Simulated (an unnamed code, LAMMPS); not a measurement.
# Glassy 63SiO2-14B2O3-11Na2O-11CaO (mol %) (111 atoms): a single point

What does DFT give for glassy 63SiO2-14B2O3-11Na2O-11CaO (mol %) (111 atoms) as built?

Program: the unnamed code. Level of theory: Kohn-Sham DFT, PBEsol, PAW (set soft_2), plane waves. Results are calculated unless marked as measured.

### Step 1. The structure

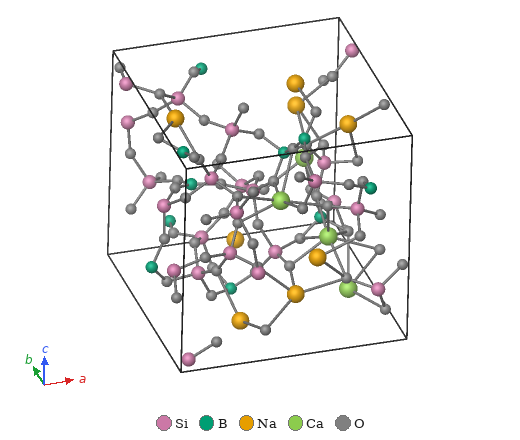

The starting structure, seen slightly off an axis (silicon pink, boron teal, sodium orange, calcium green, oxygen grey). Bonds to atoms that aren't drawn are left out. Some periodic images of atoms are drawn too.

The cell holds 111 atoms: 22 Si, 10 B, 8 Na, 4 Ca and 67 O. Its edges and angles: a = 11.311 Å, b = 11.311 Å, c = 11.311 Å, α = 90.0°, β = 90.0°, γ = 90.0°. 111 atoms (22 Si, 10 B, 8 Na, 4 Ca, 67 O) placed at random at 2.33 g/cm³, melted at 3000 K for 20 ps at fixed volume with the Buckingham and Coulomb pair potential of Guillot and Sator (Geochim. Cosmochim. Acta 71, 1249 (2007)) with the boron terms of Wang et al. (J. Non-Cryst. Solids 498, 294 (2018)). Quenched from 3000 K to 300 K at 30 K/ps and fixed volume, held 10 ps at zero pressure.

Before any run, some limits are plain. The quench rate of 30 K/ps far exceeds what a furnace or splat quench reaches, so expect more defects and frozen-in strain than in a real sample. The starting topology of bonds comes from the classical model, and needn't be the one that DFT or experiment would give. The Brillouin zone is sampled at Γ only, in a cell whose shortest periodic width is 11 Å.

### Step 2. Making the structure

A classical potential makes the cell, at a small fraction of what the same run would cost in DFT.

This step: classical MD, Buckingham and Coulomb pair potential of Guillot and Sator (Geochim. Cosmochim. Acta 71, 1249 (2007)) with the boron terms of Wang et al. (J. Non-Cryst. Solids 498, 294 (2018)) (LAMMPS 22 Jul 2025 - Update 4).

in.lmp reads:

```
# melt-quench of Si22B10Na8Ca4O67
units metal
atom_style charge
boundary p p p
region box block 0 11.5178 0 11.5178 0 11.5178
create_box 5 box
mass 1 28.0850   # Si
mass 2 10.8100   # B
mass 3 22.9898   # Na
mass 4 40.0780   # Ca
mass 5 15.9990   # O
create_atoms 1 random 22 97816 NULL overlap 1.5 maxtry 2000
create_atoms 2 random 10 97823 NULL overlap 1.5 maxtry 2000
create_atoms 3 random 8 97830 NULL overlap 1.5 maxtry 2000
create_atoms 4 random 4 97837 NULL overlap 1.5 maxtry 2000
create_atoms 5 random 67 97844 NULL overlap 1.5 maxtry 2000
pair_style buck/coul/long 9.0
pair_coeff * * 0.0 1.0 0.0
pair_coeff 1 5 50306.10 0.161 46.2978   # Si-O
pair_coeff 2 5 206941.81 0.124 35.0018   # B-O
pair_coeff 3 5 120303.80 0.17 0   # Na-O
pair_coeff 4 5 155667.70 0.178 42.2597   # Ca-O
pair_coeff 5 5 9022.79 0.265 85.0921   # O-O
pair_coeff 2 2 484.40 0.35 0.0   # B-B
pair_coeff 1 2 337.70 0.29 0.0   # Si-B
set type 1 charge 1.89
set type 2 charge 1.4175
set type 3 charge 0.4725
set type 4 charge 0.945
set type 5 charge -0.945
kspace_style pppm 1.0e-4
neigh_modify delay 0 every 1 check yes
thermo_style custom step time temp pe press density
thermo_modify norm yes
# [... 17 lines left out ...]
fix md all nvt temp 3000 300 0.1
run 90000 post no
unfix md
thermo 3333
fix md all npt temp 300 300 0.1 iso 0 0 1
run 10000 post no
unfix md
write_dump all custom glass.dump id type xs ys zs modify sort id
```

On the command line:

```sh
> lmp -in in.lmp -log none -nocite
```

Numbers of over 12 decimals in the logs are rounded to 6 here.

Log:

```text
LAMMPS (22 Jul 2025 - Update 4)
Created orthogonal box = (0 0 0) to (11.5178 11.5178 11.5178)
Created 22 atoms
Created 10 atoms
Created 8 atoms
Created 4 atoms
Created 67 atoms
PPPM initialization ...
  G vector (1/distance) = 0.33002151
  grid = 10 10 10
  estimated relative force accuracy = 5.5309723e-05
   Step          Time           Temp          PotEng         Press         Density
         0   0              0              4.1614738      1498562.9      2.3280214
       100   0.1            0             -10.25449      -14656.515      2.3280214
       113   0.113          0             -10.276502     -14108.898      2.3280214
Minimization stats:
  Stopping criterion = energy tolerance
  Energy initial, next-to-last, final =
      4.16147383176347   -10.275564541056  -10.2765018373608
  Force two-norm initial, final = 524.8134 3.8269962
  Iterations, force evaluations = 113 180
   Step          Time           Temp          PotEng         Press         Density
         0   0              3000          -10.276502      15709.827      2.3280214
       500   0.5            2574.3979     -9.9359625     -19506.481      2.3280214
      1000   1              2669.6455     -9.9653321      14165.648      2.3280214
   Step          Time           Temp          PotEng         Press         Density
      1000   1              2669.6455     -9.9653321      14165.648      2.3280214
      3333   3.333          2791.5659     -10.071575      10840.519      2.3280214
      6666   6.666          2978.4585     -10.051131      5747.4812      2.3280214
      9999   9.999          3949.4073     -9.9713134     -6209.2473      2.3280214
     13332   13.332         2864.2994     -10.095534      14265.447      2.3280214
     16665   16.665         3175.7779     -10.004784     -300.21469      2.3280214
[... 2 lines left out ...]
   Step          Time           Temp          PotEng         Press         Density
[... 12 lines left out ...]
   Step          Time           Temp          PotEng         Press         Density
[... 1 line left out ...]
    113322   113.322        280.85693     -10.467635     -5475.7952      2.4406499
    116655   116.655        281.61522     -10.465781      1190.7319      2.4486267
    119988   119.988        283.30368     -10.471232     -7882.188       2.4281033
    121000   121            285.14557     -10.468446      5077.4523      2.4579617
```

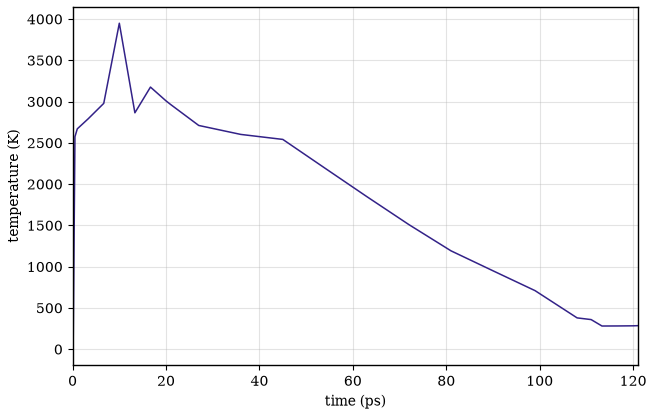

Temperature, plotted against time.

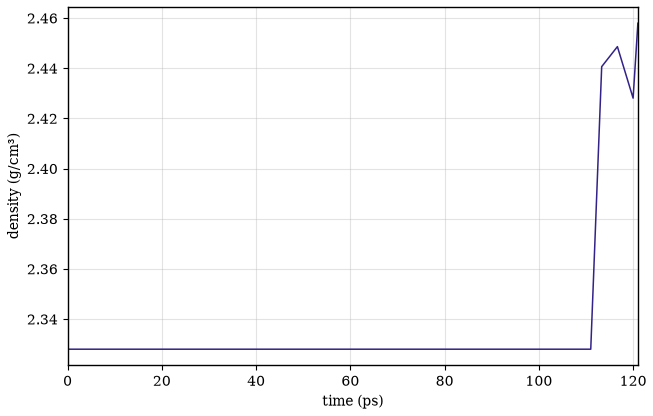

Density against time.

### Step 3. Plane-wave single point

The electrons are solved once, with the atoms held.

input.yaml reads:

```yaml
crystal:
  lattice:
    - [11.31115, 0.0, 0.0]
    - [0.0, 11.31115, 0.0]
    - [0.0, 0.0, 11.31115]
  atoms:
    - { symbol: Si, position: [0.31972, 0.72005, 0.1937] }
    - { symbol: Si, position: [0.93183, 0.79786, 0.22218] }
    - { symbol: Si, position: [0.99718, 0.8081, 0.9501] }
    - { symbol: Si, position: [0.06293, 0.96813, 0.65726] }
    - { symbol: Si, position: [0.40419, 0.60529, 0.77546] }
    - { symbol: Si, position: [0.52773, 0.82177, 0.3542] }
    - { symbol: Si, position: [0.56864, 0.48239, 0.21968] }
    - { symbol: Si, position: [0.83052, 0.19276, 0.5563] }
    - { symbol: Si, position: [0.81792, 0.60609, 0.545] }
    - { symbol: Si, position: [0.13921, 0.88611, 0.39891] }
    - { symbol: Si, position: [0.07121, 0.48925, 0.52331] }
    - { symbol: Si, position: [0.6042, 0.08929, 0.78847] }
    - { symbol: Si, position: [0.03206, 0.22096, 0.36608] }
    - { symbol: Si, position: [0.30237, 0.28869, 0.36903] }
    - { symbol: Si, position: [0.22713, 0.47679, 0.17474] }
    - { symbol: Si, position: [0.22984, 0.81181, 0.83768] }
    - { symbol: Si, position: [0.27224, 0.12549, 0.6682] }
    - { symbol: Si, position: [0.05596, 0.06865, 0.01476] }
    - { symbol: Si, position: [0.24129, 0.37748, 0.69445] }
    - { symbol: Si, position: [0.89136, 0.07239, 0.22036] }
    - { symbol: Si, position: [0.34552, 0.03743, 0.40999] }
    - { symbol: Si, position: [0.50038, 0.59476, 0.46604] }
    - { symbol: B, position: [0.25742, 0.95924, 0.14541] }
    - { symbol: B, position: [0.40041, 0.55688, 0.0239] }
    - { symbol: B, position: [0.38918, 0.98784, 0.85579] }
    - { symbol: B, position: [0.61417, 0.5355, 0.66914] }
    - { symbol: B, position: [0.08546, 0.29731, 0.89607] }
    - { symbol: B, position: [0.84045, 0.05483, 0.7353] }
    - { symbol: B, position: [0.25374, 0.67729, 0.491] }
    - { symbol: B, position: [0.64076, 0.35234, 0.83879] }
    - { symbol: B, position: [0.00567, 0.43544, 0.26399] }
    - { symbol: B, position: [0.80041, 0.58676, 0.29349] }
    - { symbol: Na, position: [0.88009, 0.4889, 0.79263] }
    - { symbol: Na, position: [0.33471, 0.22657, 0.06776] }
    - { symbol: Na, position: [0.52575, 0.88313, 0.05455] }
    - { symbol: Na, position: [0.67854, 0.60055, 0.96] }
    - { symbol: Na, position: [0.62611, 0.0954, 0.40706] }
    - { symbol: Na, position: [0.5476, 0.13776, 0.21503] }
    - { symbol: Na, position: [0.1258, 0.53124, 0.919] }
    - { symbol: Na, position: [0.75311, 0.80293, 0.72326] }
    - { symbol: Ca, position: [0.82279, 0.88348, 0.40776] }
    - { symbol: Ca, position: [0.75919, 0.35351, 0.33889] }
    - { symbol: Ca, position: [0.85064, 0.34442, 0.07274] }
    - { symbol: Ca, position: [0.52514, 0.29968, 0.58368] }
    - { symbol: O, position: [0.77635, 0.15397, 0.24714] }
    - { symbol: O, position: [0.32153, 0.49482, 0.71009] }
    - { symbol: O, position: [0.70175, 0.55521, 0.22146] }
    - { symbol: O, position: [0.09472, 0.17951, 0.93782] }
    - { symbol: O, position: [0.16699, 0.03476, 0.10243] }
    - { symbol: O, position: [0.22952, 0.78906, 0.44859] }
    - { symbol: O, position: [0.31716, 0.71706, 0.77129] }
    - { symbol: O, position: [0.07021, 0.94488, 0.51605] }
    - { symbol: O, position: [0.31933, 0.25944, 0.66231] }
    - { symbol: O, position: [0.84106, 0.70559, 0.28112] }
    - { symbol: O, position: [0.97368, 0.30858, 0.26539] }
    - { symbol: O, position: [0.14444, 0.88354, 0.74026] }
    - { symbol: O, position: [0.69967, 0.38453, 0.94237] }
    - { symbol: O, position: [0.43554, 0.55603, 0.90498] }
    - { symbol: O, position: [0.45785, 0.94451, 0.40162] }
    - { symbol: O, position: [0.08359, 0.46225, 0.16475] }
    - { symbol: O, position: [0.12494, 0.74215, 0.91728] }
    - { symbol: O, position: [0.94124, 0.53352, 0.57611] }
    - { symbol: O, position: [0.36839, 0.62999, 0.50038] }
    - { symbol: O, position: [0.42966, 0.75611, 0.27363] }
    - { symbol: O, position: [0.55551, 0.10102, 0.65485] }
    - { symbol: O, position: [0.73274, 0.02241, 0.78987] }
    - { symbol: O, position: [0.1713, 0.34173, 0.81993] }
    - { symbol: O, position: [0.00251, 0.0897, 0.31401] }
    - { symbol: O, position: [0.60626, 0.23177, 0.8235] }
    - { symbol: O, position: [0.89644, 0.50151, 0.25555] }
    - { symbol: O, position: [0.5314, 0.62584, 0.72239] }
    - { symbol: O, position: [0.38658, 0.17046, 0.35565] }
    - { symbol: O, position: [0.1288, 0.10219, 0.67014] }
    - { symbol: O, position: [0.26883, 0.36128, 0.24594] }
    - { symbol: O, position: [0.29204, 0.4886, 0.04687] }
    - { symbol: O, position: [0.89453, 0.75729, 0.86892] }
    - { symbol: O, position: [0.17382, 0.23301, 0.40076] }
    - { symbol: O, position: [0.06497, 0.45398, 0.38193] }
    [... 27 atom lines left out ...]
    - { symbol: O, position: [0.36228, 0.37259, 0.45909] }
    - { symbol: O, position: [0.01554, 0.95126, 0.94413] }
    - { symbol: O, position: [0.73062, 0.28709, 0.53177] }
    - { symbol: O, position: [0.32578, 0.89496, 0.90414] }
    - { symbol: O, position: [0.32369, 0.06985, 0.79328] }
    - { symbol: O, position: [0.04008, 0.82826, 0.31586] }
kpoints:
  mp_grid: { grid: [1, 1, 1] }
hamiltonian:
  xc: pbesol
scf:
  occupations: { method: fixed }
output:
  forces: true
  stress: true
  populations: true
  dos:
    method: { smearing: { sigma: 0.1 } }
    de: 0.1
    projected: { site_lists: { B: [B], Ca: [Ca], Na: [Na], O: [O], Si: [Si] } }
  eigenvalues: true
  write_density: true
  write_potential: true
  volumetric_format: npy
```

On the command line:

```sh
> dft run input.yaml --threads 8 --pin off --max-ram 15872MiB --backend cpu --events-out ev --progress --plain --runs-dir out
```

Log:

```text
Engine: dft, x86_64-unknown-linux-gnu
Pseudopotentials: kind: paw
Pseudopotential: Si, paw, valence charge 4, recommended cutoff 420 eV (normal), Si.paw
Pseudopotential: B, paw, valence charge 3, recommended cutoff 420 eV (normal), B.paw
Pseudopotential: Na, paw, valence charge 9, recommended cutoff 420 eV (normal), Na.paw
Pseudopotential: Ca, paw, valence charge 10, recommended cutoff 420 eV (normal), Ca.paw
Pseudopotential: O, paw, valence charge 6, recommended cutoff 420 eV (normal), O.paw
[... 3 lines on functional and potentials left out ...]
Crystal: 111 atoms, lattice volume = 1447.172 Å³
Basis set: ecut = 420 eV, 28353 PW (Γ), exchange–correlation on 160×160×160 points (8 copies of the dense FFT grid, shifted against one another)
Bands: 427, of which v1, the nominal top of the filled ones, is band 316 counted from 1 (315 counted from 0)
Symmetry: 1 space group operations
Space group: P1 (ITA 1), of the structure as read, at distance tolerance 1.1e-4 Å
k-points: 1
[... 16 lines on functional and potentials left out ...]
Initial density: superposition of atomic densities (neutral atoms: chi_scale 0, normalization atom), corrected by the library's trained network
Initial wavefunctions: pseudopotential atomic-orbital guess
Functional: x = pbesol(κ = 0.804, μ = 0.123457), c = pbesol(β = 0.046)
SCF iter   1: F=—  HF=-71869.703881 eV  |F-HF|=—  |Δ(HF+E_count)|=         —  Δρ=1.13e-2  dr2=1.47e0  ethr=1.77e-3  ⟨swp⟩=5.0  Hψ=1582  notcnv=0  defer=109
preconditioner: auto → Resta (q_TF=auto, 2.376 Å⁻¹)  ε∞=3.0  [insulator: Δε(μ)=2.939 eV  Ē_g=17.007 eV  n_scr=340 (ndim 8)  ℏωp=24.1 eV  f_vac=0.160  ε∞_Penn≈3.0]
SCF iter   2: F=—  HF=-71869.291200 eV  |F-HF|=—  |Δ(HF+E_count)|=   4.13e-1  Δρ=2.20e-3  dr2=5.58e-2  ethr=2.33e-4  ⟨swp⟩=2.0  Hψ=701  notcnv=0  defer=109
SCF iter   3: F=—  HF=-71869.287387 eV  |F-HF|=—  |Δ(HF+E_count)|=   3.81e-3  Δρ=9.49e-4  dr2=1.56e-2  ethr=8.83e-6  ⟨swp⟩=3.0  Hψ=543  notcnv=0  defer=109
SCF iter   4: F=—  HF=-71869.289092 eV  |F-HF|=—  |Δ(HF+E_count)|=   1.71e-3  Δρ=6.99e-4  dr2=7.44e-3  ethr=2.47e-6  ⟨swp⟩=2.0  Hψ=537  notcnv=0  defer=109
SCF iter   5: F=—  HF=-71869.288696 eV  |F-HF|=—  |Δ(HF+E_count)|=   3.96e-4  Δρ=1.45e-4  dr2=5.80e-4  ethr=1.18e-6  ⟨swp⟩=2.0  Hψ=533  notcnv=0  defer=109
SCF iter   6: F=—  HF=-71869.288985 eV  |F-HF|=—  |Δ(HF+E_count)|=   2.89e-4  Δρ=7.86e-5  dr2=1.05e-4  ethr=9.18e-8  ⟨swp⟩=2.0  Hψ=626  notcnv=0  defer=109
SCF iter   7: F=—  HF=-71869.288998 eV  |F-HF|=—  |Δ(HF+E_count)|=   1.24e-5  Δρ=2.91e-5  dr2=1.61e-5  ethr=1.67e-8  ⟨swp⟩=2.0  Hψ=623  notcnv=0  defer=109
SCF iter   8: F=—  HF=-71869.286777 eV  |F-HF|=—  |Δ(HF+E_count)|=   2.22e-3  Δρ=1.23e-5  dr2=2.96e-6  ethr=2.55e-9  ⟨swp⟩=2.0  Hψ=744  notcnv=0  defer=109
SCF iter   9: F=—  HF=-71869.286780 eV  |F-HF|=—  |Δ(HF+E_count)|=   3.27e-6  Δρ=6.58e-6  dr2=6.54e-7  ethr=4.68e-10  ⟨swp⟩=2.0  Hψ=624  notcnv=0  defer=109
SCF iter  10: F=—  HF=-71869.286781 eV  |F-HF|=—  |Δ(HF+E_count)|=   6.24e-7  Δρ=2.37e-6  dr2=1.00e-7  ethr=1.58e-11  ⟨swp⟩=21.0  Hψ=4450  notcnv=0
SCF iter  11: F=-71869.286781 eV  HF=-71869.286781 eV  |F-HF|=1.68e-8  |Δ(HF+E_count)|=   1.42e-7  Δρ=1.08e-6  dr2=1.74e-8  ethr=1.58e-11  ⟨swp⟩=9.0  Hψ=2625  notcnv=0
SCF 1 converged in 11 iterations: F = -71869.286781 eV  dr2 = 1.74e-8
  greatest PAW one-centre occupation: 0.999 electrons in one spin orbital (limit 2), on the Na atom at site 38 (counted from 0), in its partial waves of l = 0
SCF converged after 11 iterations
Free energy (F): -71869.286781 eV
Harris-Foulkes:  -71869.286781 eV  (|F-HF|=1.68e-8)
Internal energy: -71869.286781 eV  (E = F + TS)
E sigma→0 (E₀):  -71869.286781 eV
Fermi energy:    3.817290 eV
--- Per-component energies (eV) ---
  E_band       = -4473.512488
  E_kinetic    = 15410.674697
  E_local      = -49790.108619  (includes V_loc(G=0)·N_el)
  E_nonlocal   = 5069.371906
  E_hartree    = 18364.198734
  E_xc         = -7275.303582
  E_vxc        = -8781.235145  (∫ρ·V_xc dr)
  E_paw        = -27369.429991  (= ΣΔE_a)
  E_vpaw       = -3110.781917  (= ΣTr[D̂ρ^β])
  E_aug_tail   = 0.169977  (compensation charges beyond the density's cutoff)
  E_ewald      = -26282.978364
  E_core_change = 4.118461  (= ΣΔE_core)
  E_smearing   = -0.000000  (= −TS)
  E_closure    = -0.000000  (closes the sum)
  Σ components = -71869.286781   (vs F -71869.286781, Δ=0.00e0)
--- Forces (eV/Å), atoms counted from 1 ---
  atom   1  Si    -0.69643270     0.13017843    -1.89407908
  atom   2  Si     1.54437709    -0.03014010    -1.72612368
  atom   3  Si    -1.21306868    -0.56997632    -0.48910969
  atom   4  Si     1.73201812     1.72299750    -0.01292446
  atom   5  Si    -1.49965389    -2.47220318     0.13465974
  atom   6  Si     0.20436469     1.49259438    -0.86186500
  atom   7  Si     0.39460351     1.01104088     0.48317719
  atom   8  Si     0.07213720    -2.50073725    -1.16359134
  atom   9  Si     1.92432471     2.51243933    -1.23679952
  atom  10  Si    -0.45579193     0.60902818     1.54167727
  atom  11  Si    -0.19554792     2.55060141    -2.89716087
  atom  12  Si    -1.28359435     2.32104407    -3.69519681
  atom  13  Si     0.52440388     0.22513514     1.19618775
  atom  14  Si    -0.85096697     1.87599419     0.14656567
[...]
atom 110  O      0.26509085    -0.06154945    -0.40204579
  atom 111  O     -0.85153025    -0.42901195    -0.28102386
  max |Σ_I F_I| component: 6.83e-5 eV/Å
--- Stress (GPa, compression-positive) ---
       -4.130915      -1.019403      -0.750119
       -1.019401      -3.355979       0.254690
       -0.750120       0.254691      -0.377350
  P = ⅓ Tr σ = -2.6214 GPa (-26.214 kbar)
--- Band table (eV) ---
  k-point 0: bands = ["-47.6987", "-47.6048", "-47.3626", "-47.2691", [... 411 levels ...], "13.2951", "13.3238", "13.3477", "13.3900", "13.4217", "13.4632", "13.5062", "13.5690", "13.6074", "13.6346", "13.7013", "13.7373"]
--- Löwdin populations: 111 sites ---
  site symbol       q [e]
     0     Si      2.2971
     1     Si      2.2995
     2     Si      2.3315
[...]
110      O      6.7698
  spilling = 0.011612 (of n_electrons = 632.000000)
```

The job ended after 25 s (8 threads of AMD EPYC 7R43, shared host; peak memory 2.2 GiB).

In the SCF lines HF is the Harris–Foulkes energy and dr2 the Hartree energy of the density residual, in eV; the loop may stop once dr2 is under the threshold and the program's other checks hold. Hψ counts applications of the Hamiltonian.

Read from the output:

- free energy: -71869.2868 eV
- free energy per atom: -647.4711 eV/atom
- SCF cycles: 11
- pressure: -2.621 GPa
- r.m.s. force component: 0.9881 eV/Å
- longest force: 4.549 eV/Å
- Fermi energy: 3.817 eV
- gap (highest filled to lowest empty level): 2.986 eV
- spilling of the projection: 0.01161

Length of the force by element:

```
element  coordination  atoms  mean length of the force (eV/Å)  spread  least  most
      B           all     10                             2.03   0.494   1.13  2.84
     Ca           all      4                             1.23   0.947  0.444  2.82
     Na           all      8                            0.752   0.296  0.439  1.45
      O           all     67                             1.24   0.635  0.180  2.98
     Si           all     22                             2.32   0.890   1.19  4.55
```

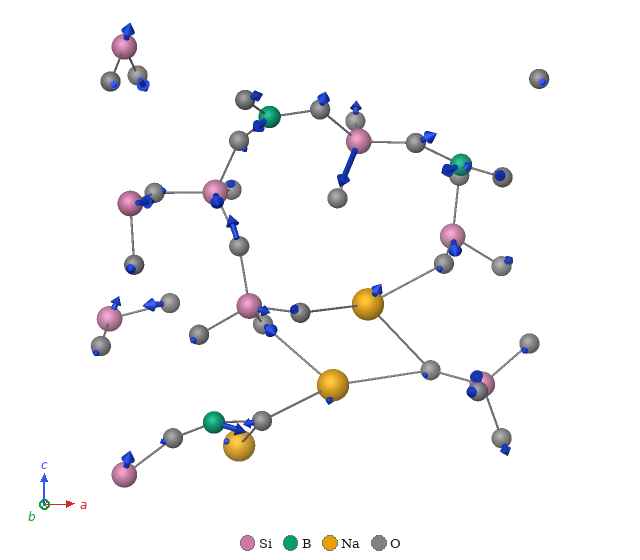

Forces as arrows; the longest in the cell is 4.55 eV/Å. Drawn is a slice 4 Å thick, seen along the normal of the ac plane. Bonds to atoms that aren't drawn are left out.

Löwdin charges by element (they lack the spilled electrons, 0.066 e an atom on average):

```
element  coordination  atoms  mean charge (e)  spread  least    most
      B           all     10            0.574  0.0485  0.514   0.655
     Ca           all      4             1.77  0.0088   1.77    1.79
     Na           all      8            0.812  0.0249  0.762   0.848
      O           all     67           -0.736   0.125  -1.01  -0.476
     Si           all     22             1.70  0.0437   1.60    1.76
```

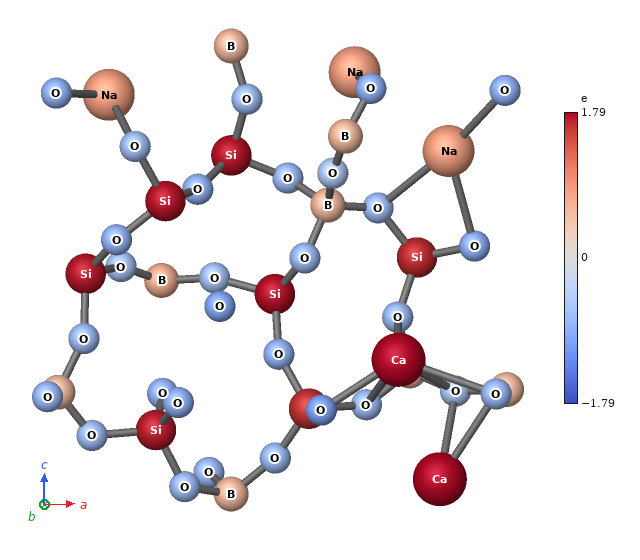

Atoms coloured by Löwdin charge. Drawn is a slice 4 Å thick, seen along the normal of the ac plane. Bonds to atoms that aren't drawn are left out.

Density of states as counts of states in windows of 1 eV (from the Fermi level), total and the larger projections:

```
from (eV)  to (eV)  total   O p  Si p
      -10       -9   15.3  10.3   0.7
       -9       -8   20.7  14.4   1.7
       -8       -7   29.9  21.7   3.8
       -7       -6   32.7  24.3   4.7
       -6       -5   21.5  16.6   1.3
       -5       -4   52.6  43.6   3.3
       -4       -3   59.8  53.2   2.3
       -3       -2   74.7  69.6   1.6
       -2       -1   49.9  47.4   0.6
       -1        0   35.8  33.9   0.7
        0        1    0.8   0.7   0.0
        1        2    0.0   0.0   0.0
        2        3    1.5   0.1   0.0
        3        4    2.6   0.2   0.1
        4        5   12.1   1.0   0.7
```

With fixed occupations the program's Fermi level is the highest filled level; weight inside the gap is the broadening of levels at its edges.

Between -26 and -10 eV lie 214 more states.

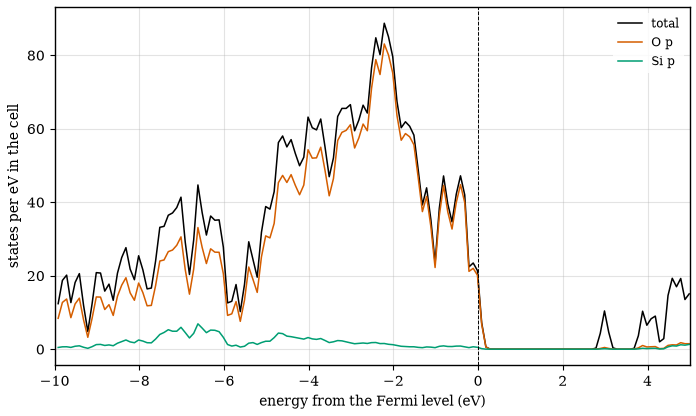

Total and projected density of states, with the broadening of the input.

[end of part 1 of 2]

[Logs are printed without paths, hosts, clocks, repeated set-up lines and the standing remarks that a program may print on its own settings, such as how far it seeks lower states.]

[Hosts, paths, dates, database ids (printed as entryN), source tags and the programs' standing remarks are cut or masked in the printed files.]
